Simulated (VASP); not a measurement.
## Sound and unsound inputs on TiPt3

Which changes to a sound input spoil a run on TiPt3, which are harmless, and which give a warning? All runs use LDA. The start is a cell from a database of measured crystal structures.

Program: VASP 6.6.1. Level of theory: LDA; plane waves and PAW (Ti_sv, Pt). Results are calculated unless marked as measured.

The database entry behind the starting cell is an old determination (1943), so it need not match the best structure at ambient conditions.

## Step 1: The structure

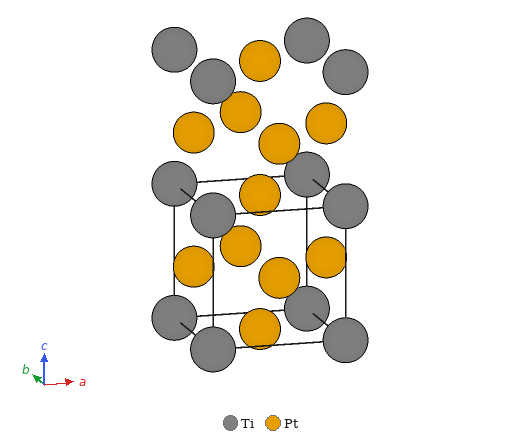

The starting structure, seen slightly off an axis (titanium grey, platinum orange). 1×1×2 cells are drawn. Some periodic images of atoms are drawn too.

## Step 2: Reference run

A single point gives energy, forces and stress at these settings. LDA, the lowest rung, knows the local density alone.

Input file INCAR:

```
SYSTEM = TiPt3
PREC = Accurate
ENCUT = 400
EDIFF = 1E-06
NELM = 100
ISMEAR = -1
SIGMA = 0.05
LREAL = .FALSE.
ALGO = Normal
GGA = CA
NBANDS = 27
LASPH = .TRUE.
LORBIT = 11
LWAVE = .FALSE.
LCHARG = .FALSE.
KPAR = 4
ISIF = 2
```

Input file POSCAR:

```
TiPt3
1.0
    3.8970000000      0.0000000000      0.0000000000
    0.0000000000      3.8970000000      0.0000000000
    0.0000000000      0.0000000000      3.8970000000
Ti Pt
1 3
Direct
    0.0000000000      0.0000000000      0.0000000000
    0.0000000000      0.5000000000      0.5000000000
    0.5000000000      0.0000000000      0.5000000000
    0.5000000000      0.5000000000      0.0000000000
```

Input file KPOINTS:

```
Automatic mesh
0
Gamma
5 5 5
0 0 0
```

PAW data sets: Ti_sv and Pt (LDA family, release 64).

On the command line:

```
> mpirun -np 4 vasp_std
```

The log of the run:

```text
[banner, memory and clock lines left out]
running    4 mpi-ranks, on    1 nodes
 distrk:  each k-point on    1 cores,    4 groups
 distr:  one band on    1 cores,    1 groups

 POSCAR found type information on POSCAR TiPt
 POSCAR found :  2 types and       4 ions
 LDA part: xc-table for (Slater(with rela. corr.)+CA(PZ))
 , standard interpolation
 POSCAR, INCAR and KPOINTS ok, starting setup
 FFT: planning ... GRIDC
 FFT: planning ... GRID_SOFT
 FFT: planning ... GRID
 WAVECAR not read
 entering main loop
       N       E                     dE             d eps       ncg     rms          rms(c)
DAV:   1     0.326531048420E+03    0.32653E+03   -0.18035E+04   540   0.139E+03
DAV:   2    -0.117800448288E+02   -0.33831E+03   -0.32570E+03   583   0.380E+02
DAV:   3    -0.370853859179E+02   -0.25305E+02   -0.24271E+02   701   0.973E+01
DAV:   4    -0.379296838303E+02   -0.84430E+00   -0.84175E+00   711   0.179E+01
DAV:   5    -0.379473164979E+02   -0.17633E-01   -0.17630E-01   675   0.225E+00    0.230E+01
DAV:   6    -0.360216065844E+02    0.19257E+01   -0.15509E+01   700   0.307E+01    0.139E+01
DAV:   7    -0.356519151035E+02    0.36969E+00   -0.23314E+01   734   0.312E+01    0.107E+01
DAV:   8    -0.347572064600E+02    0.89471E+00   -0.10788E+00   670   0.969E+00    0.461E+00
DAV:   9    -0.347067041960E+02    0.50502E-01   -0.17928E+00   765   0.730E+00    0.310E+00
DAV:  10    -0.346096387795E+02    0.97065E-01   -0.32097E-01   708   0.421E+00    0.555E-01
DAV:  11    -0.346139843668E+02   -0.43456E-02   -0.57513E-03   681   0.618E-01    0.796E-01
DAV:  12    -0.346081556030E+02    0.58288E-02   -0.19941E-02   762   0.959E-01    0.662E-02
DAV:  13    -0.346081457636E+02    0.98394E-05   -0.30782E-04   605   0.122E-01    0.420E-02
DAV:  14    -0.346081499136E+02   -0.41500E-05   -0.26563E-05   723   0.380E-02    0.425E-02
DAV:  15    -0.346081334454E+02    0.16468E-04   -0.31815E-05   690   0.429E-02    0.102E-02
DAV:  16    -0.346081324638E+02    0.98156E-06   -0.51083E-06   550   0.141E-02
   1 F= -.34608132E+02 E0= -.34599183E+02  d E =-.178988E-01
```

Wall time 3 s (4 MPI ranks of Intel Xeon 6975P-C (Granite Rapids), shared host); peak memory 0.52 GiB.

The logs omit lines about the potential files and the build; timing stands in the text.

From OUTCAR (step 2):

```text
ion  position               nearest neighbor table
   1  0.000  0.000  0.000-   2 2.76   3 2.76   4 2.76   2 2.76   3 2.76   2 2.76   4 2.76   2 2.76
                             3 2.76   4 2.76   3 2.76   4 2.76
   2  0.000  0.500  0.500-   1 2.76   3 2.76   4 2.76   1 2.76   4 2.76   1 2.76   3 2.76   1 2.76
                             3 2.76   4 2.76   4 2.76   3 2.76
   3  0.500  0.000  0.500-   1 2.76   2 2.76   4 2.76   1 2.76   4 2.76   2 2.76   4 2.76   4 2.76
                             1 2.76   2 2.76   1 2.76   2 2.76
   4  0.500  0.500  0.000-   1 2.76   2 2.76   3 2.76   2 2.76   3 2.76   1 2.76   3 2.76   3 2.76
                             1 2.76   2 2.76   2 2.76   1 2.76

  LATTYP: Found a simple cubic cell.
 ALAT       =     3.8970000000

 Subroutine GETGRP returns: Found 48 space group operations
 (whereof 48 operations were pure point group operations)

The static configuration has the point symmetry O_h .

 Found     10 irreducible k-points:

   k-points           NKPTS =     10   k-points in BZ     NKDIM =     10   number of bands    NBANDS=     27

   dimension x,y,z NGX =    28 NGY =   28 NGZ =   28
   dimension x,y,z NGXF=    56 NGYF=   56 NGZF=   56

   ENCUT  =  400.0 eV  29.40 Ry    5.42 a.u.   6.36  6.36  6.36*2*pi/ulx,y,z

   NELECT =      42.0000    total number of electrons

 k-points in reciprocal lattice and weights: Automatic mesh
   0.00000000  0.00000000  0.00000000       0.008
   0.20000000  0.00000000  0.00000000       0.048
   0.40000000  0.00000000  0.00000000       0.048
   0.20000000  0.20000000  0.00000000       0.096
   0.40000000  0.20000000  0.00000000       0.192
   0.40000000  0.40000000  0.00000000       0.096
   0.20000000  0.20000000  0.20000000       0.064
   0.40000000  0.20000000  0.20000000       0.192
   0.40000000  0.40000000  0.20000000       0.192
   0.40000000  0.40000000  0.40000000       0.064

 average (electrostatic) potential at core
       1 -70.4338       2 -63.0285       3 -63.0285       4 -63.0285

 E-fermi :  11.7226

 k-point     1 :       0.0000    0.0000    0.0000
  band No.  band energies     occupation
    ...
     16      10.0146      2.00000
     17      11.1818      1.99996
     18      11.7347      0.87953
     19      11.7347      0.87953
     20      11.7347      0.87953
     21      13.1030      0.00000
     22      13.1030      0.00000
     23      13.3142      0.00000
     24      13.3142      0.00000
     25      13.3142      0.00000
    ...

 k-point     2 :       0.2000    0.0000    0.0000
  band No.  band energies     occupation
    ...
     17      10.1364      2.00000
     18      10.1364      2.00000
     19      10.7013      2.00000
     20      11.1710      1.99997
     21      11.7360      0.86736
     22      12.6008      0.00000
     23      12.6008      0.00000
     24      12.8737      0.00000
     25      12.9245      0.00000
     26      13.7544      0.00000
    ...

 k-point     3 :       0.4000    0.0000    0.0000
  band No.  band energies     occupation
    ...
     19       9.3883      2.00000
     20      10.3070      2.00000
     21      11.6760      1.43539
     22      11.6760      1.43539
     23      11.7381      0.84671
     24      12.2756      0.00003
     25      12.5257      0.00000
     26      13.7374      0.00000
     27      18.5325      0.00000

  Total       -1.6687869     -1.6687869     -1.6687869     -0.0000000     -0.0000000     -0.0000000
  in kB      -45.1772980    -45.1772980    -45.1772980     -0.0000000     -0.0000000     -0.0000000
  external PRESSURE =     -45.1772980 kB  Pullay stress =       0.0000000 kB

  energy-cutoff  :      400.00
  volume of cell :       59.18
      direct lattice vectors                 reciprocal lattice vectors
     3.897000000  0.000000000  0.000000000     0.256607647  0.000000000  0.000000000
     0.000000000  3.897000000  0.000000000     0.000000000  0.256607647  0.000000000
     0.000000000  0.000000000  3.897000000     0.000000000  0.000000000  0.256607647

 POSITION                                       TOTAL-FORCE (eV/Angst)
 -----------------------------------------------------------------------------------
      0.00000      0.00000      0.00000         0.000000      0.000000      0.000000
      0.00000      1.94850      1.94850         0.000000      0.000000      0.000000
      1.94850      0.00000      1.94850         0.000000      0.000000      0.000000
      1.94850      1.94850      0.00000         0.000000      0.000000      0.000000
 -----------------------------------------------------------------------------------
    total drift:                                0.000000      0.000000      0.000000

  FREE ENERGIE OF THE ION-ELECTRON SYSTEM (eV)
  ---------------------------------------------------
  free  energy   TOTEN  =       -34.6081324638 eV

  energy  without entropy=      -34.5902336201  energy(sigma->0) =      -34.59918304

 total charge
# of ion       s       p       d       tot
------------------------------------------
    1        2.214   6.163   1.824  10.201
    2        0.705   0.681   8.073   9.458
    3        0.705   0.681   8.073   9.458
    4        0.705   0.681   8.073   9.458
--------------------------------------------------
tot          4.328   8.205  26.043  38.576

[... 3 further parts left out ...]
```

The k-mesh is coarse for a metal. At this level the cell is under a tension of 4.5 GPa, so at these settings it is away from equilibrium.

Numbers from this step:

| Quantity | Value |
| --- | --- |
| SCF cycles | 16 |
| electrons | 42 |
| bands | 27 |
| irreducible k-points | 10 |
| symmetry operations | 48 |
| free energy (TOTEN) | -34.61 eV |
| energy at zero smearing | -34.60 eV |
| Fermi energy | 11.72 eV |
| pressure | -4.518 GPa |
| metallic | yes |

The pressure is -4.52 GPa and the largest force 0.000 eV/Å, so the cell is not at a minimum at these settings.

## Step 3: A single point (LDA), changed input

A single point gives energy, forces and stress at these settings. Some settings are moved from the usual, to see what they do.

INCAR, as its differences from that of step 2:

```diff
@@ -5,4 +5,4 @@
 NELM = 100
-ISMEAR = -1
-SIGMA = 0.05
+ISMEAR = 1
+SIGMA = 0.1
 LREAL = .FALSE.
@@ -17 +17,2 @@
 ISIF = 2
+NELECT = 41
```

POSCAR is that of step 2.

Input file KPOINTS:

```
Automatic mesh
0
Monkhorst-Pack
5 5 5
0 0 0
```

On the command line:

```
> mpirun -np 4 vasp_std
```

The log of the run:

```text
[... set-up lines as in an earlier step ...]
 entering main loop
       N       E                     dE             d eps       ncg     rms          rms(c)
DAV:   1     0.301543809804E+03    0.30154E+03   -0.17277E+04   540   0.133E+03
DAV:   2    -0.256837637883E+02   -0.32723E+03   -0.31440E+03   583   0.370E+02
DAV:   3    -0.493805885975E+02   -0.23697E+02   -0.22465E+02   701   0.943E+01
DAV:   4    -0.501792315151E+02   -0.79864E+00   -0.79657E+00   711   0.174E+01
DAV:   5    -0.501961133656E+02   -0.16882E-01   -0.16879E-01   675   0.219E+00BRMIX: very serious problems
 the old and the new charge density differ
 old charge density:    42.00000 new   41.00000
BRMIX: very serious problems
 the old and the new charge density differ
 old charge density:    42.00000 new   41.00000
BRMIX: very serious problems
 the old and the new charge density differ
 old charge density:    42.00000 new   41.00000
BRMIX: very serious problems
 the old and the new charge density differ
 old charge density:    42.00000 new   41.00000
    0.216E+01
DAV:   6    -0.462505355850E+02    0.39456E+01   -0.11984E+01   684   0.303E+01    0.824E+00
DAV:   7    -0.464623291220E+02   -0.21179E+00   -0.72505E+00   694   0.174E+01    0.839E+00
DAV:   8    -0.458449765454E+02    0.61735E+00   -0.20658E+00   716   0.101E+01    0.248E+00
DAV:   9    -0.458286348422E+02    0.16342E-01   -0.61894E-02   636   0.185E+00    0.526E-01
DAV:  10    -0.458280564456E+02    0.57840E-03   -0.47673E-03   667   0.511E-01    0.120E-01
DAV:  11    -0.458280354757E+02    0.20970E-04   -0.46353E-04   697   0.154E-01    0.401E-02
DAV:  12    -0.458280469194E+02   -0.11444E-04   -0.97747E-05   661   0.892E-02    0.348E-02
DAV:  13    -0.458280403726E+02    0.65469E-05   -0.82591E-05   699   0.606E-02    0.129E-02
DAV:  14    -0.458280376836E+02    0.26889E-05   -0.63217E-06   571   0.185E-02    0.316E-03
DAV:  15    -0.458280375607E+02    0.12296E-06   -0.82248E-07   342   0.606E-03
   1 F= -.45828038E+02 E0= -.45825973E+02  d E =-.619369E-02
```

It took 2.6 s on 4 MPI ranks; peak memory 0.53 GiB.

OUTCAR, selected parts (step 3):

```text
NELECT = 41

 ion  position               nearest neighbor table
   1  0.000  0.000  0.000-   2 2.76   3 2.76   4 2.76   2 2.76   3 2.76   2 2.76   4 2.76   2 2.76
                             3 2.76   4 2.76   3 2.76   4 2.76
   2  0.000  0.500  0.500-   1 2.76   3 2.76   4 2.76   1 2.76   4 2.76   1 2.76   3 2.76   1 2.76
                             3 2.76   4 2.76   4 2.76   3 2.76
   3  0.500  0.000  0.500-   1 2.76   2 2.76   4 2.76   1 2.76   4 2.76   2 2.76   4 2.76   4 2.76
                             1 2.76   2 2.76   1 2.76   2 2.76
   4  0.500  0.500  0.000-   1 2.76   2 2.76   3 2.76   2 2.76   3 2.76   1 2.76   3 2.76   3 2.76
                             1 2.76   2 2.76   2 2.76   1 2.76

The static configuration has the point symmetry O_h .

 Found     10 irreducible k-points:

 E-fermi :  10.8464

 k-point     1 :       0.0000    0.0000    0.0000
  band No.  band energies     occupation
    ...
     12       7.9514      2.00000
     13       7.9514      2.00000
     14       7.9514      2.00000
     15       9.8514      2.00000
     16       9.8514      2.00000
     17      11.0021     -0.05008
     18      11.4976     -0.00000
     19      11.4976     -0.00000
     20      11.4976     -0.00000
     21      12.9314      0.00000
    ...

 k-point     2 :       0.2000    0.0000    0.0000
  band No.  band energies     occupation
    ...
     15       9.4220      2.00000
     16       9.9048      2.00000
     17      10.0041      2.00000
     18      10.0041      2.00000
     19      10.5397      2.00013
     20      11.1991     -0.00001
     21      11.4988     -0.00000
     22      12.4716     -0.00000
     23      12.4716     -0.00000
     24      12.7140     -0.00000
    ...

  Total      -19.8636744    -19.8636744    -19.8636744      0.0000000      0.0000000      0.0000000
  in kB     -537.7481853   -537.7481853   -537.7481853      0.0000000      0.0000000      0.0000000
  external PRESSURE =    -537.7481853 kB  Pullay stress =       0.0000000 kB

  FREE ENERGIE OF THE ION-ELECTRON SYSTEM (eV)
  ---------------------------------------------------
  free  energy   TOTEN  =       -45.8280375607 eV

  energy  without entropy=      -45.8218438752  energy(sigma->0) =      -45.82597300

 total charge
# of ion       s       p       d       tot
------------------------------------------
    1        2.203   6.147   1.683  10.033
    2        0.688   0.635   7.888   9.210
    3        0.688   0.635   7.888   9.210
    4        0.688   0.635   7.888   9.210
--------------------------------------------------
tot          4.267   8.051  25.346  37.664

[... 8 parts as in an earlier step ...]

[... 5 further parts left out ...]
```

The run converged; its settings lie outside those of the reference runs, so its numbers are set aside.

Settings moved from the usual: ISMEAR = 1, SIGMA = 0.1 and NELECT = 41.0.

NELECT differs from the neutral count, so the cell is charged against a uniform background: another system, not a numerical setting.

## Step 4: A single point (LDA), changed input, try 2

This run is made with a changed input; what comes of it follows.

Input file INCAR:

```
SYSTEM = TiPt3
PREC = Accurate
ENCUT = 40
EDIFF = 1E-06
NELM = 92
ISMEAR = -1
SIGMA = 0.05
LREAL = .FALSE.
ALGO = Normal
GGA = CA
NBANDS = 27
LASPH = .TRUE.
LORBIT = 11
LWAVE = .FALSE.
LCHARG = .FALSE.
KPAR = 4
ISIF = 2
```

POSCAR is that of step 3.

Input file KPOINTS:

```
Automatic mesh
0
Gamma
5 5 5
0 0 0
```

On the command line:

```
> mpirun -np 4 vasp_std
```

The log of the run:

```text
[... set-up lines as in an earlier step ...]
 entering main loop
       N       E                     dE             d eps       ncg     rms          rms(c)
 -----------------------------------------------------------------------------
|                                                                             |
|     EEEEEEE  RRRRRR   RRRRRR   OOOOOOO  RRRRRR      ###     ###     ###     |
|     E        R     R  R     R  O     O  R     R     ###     ###     ###     |
|     E        R     R  R     R  O     O  R     R     ###     ###     ###     |
|     EEEEE    RRRRRR   RRRRRR   O     O  RRRRRR       #       #       #      |
|     E        R   R    R   R    O     O  R   R                               |
|     E        R    R   R    R   O     O  R    R      ###     ###     ###     |
|     EEEEEEE  R     R  R     R  OOOOOOO  R     R     ###     ###     ###     |
|                                                                             |
|     EDDAV: Call to ZHEGV failed. Returncode = 16 2 16                       |
|                                                                             |
|       ---->  I REFUSE TO CONTINUE WITH THIS SICK JOB ... BYE!!! <----       |
|                                                                             |
 -----------------------------------------------------------------------------

1
1
1
1
```

Elapsed: 4.6 s, on 4 MPI ranks.

VASP stopped before it finished a first electronic cycle.

VASP's message: “EDDAV: Call to ZHEGV failed. Returncode = 16 2 16”. No number of this run is used.

The fault in the input: cutoff typed in rydberg (ENCUT = 40). ENCUT is in eV: 1 Ry is 13.6 eV.

(Part 1 of 3 ends here.)

[Lines on the potential files, build, host, timing and source positions are cut from VASP's logs without a mark.]

[Logs are printed without paths, hosts, clocks, repeated set-up lines and the standing remarks that a program may print on its own settings, such as how far it seeks lower states.]

[Hosts, paths, dates, database ids (printed as entryN), source tags and the programs' standing remarks are cut or masked in the printed files.]

[A measured line is paired with the nearest computed mode of its activity, which favours agreement.]

[In band tables of VASP the shares of atoms and orbitals are scaled to a sum of 1 inside the atoms' spheres.]
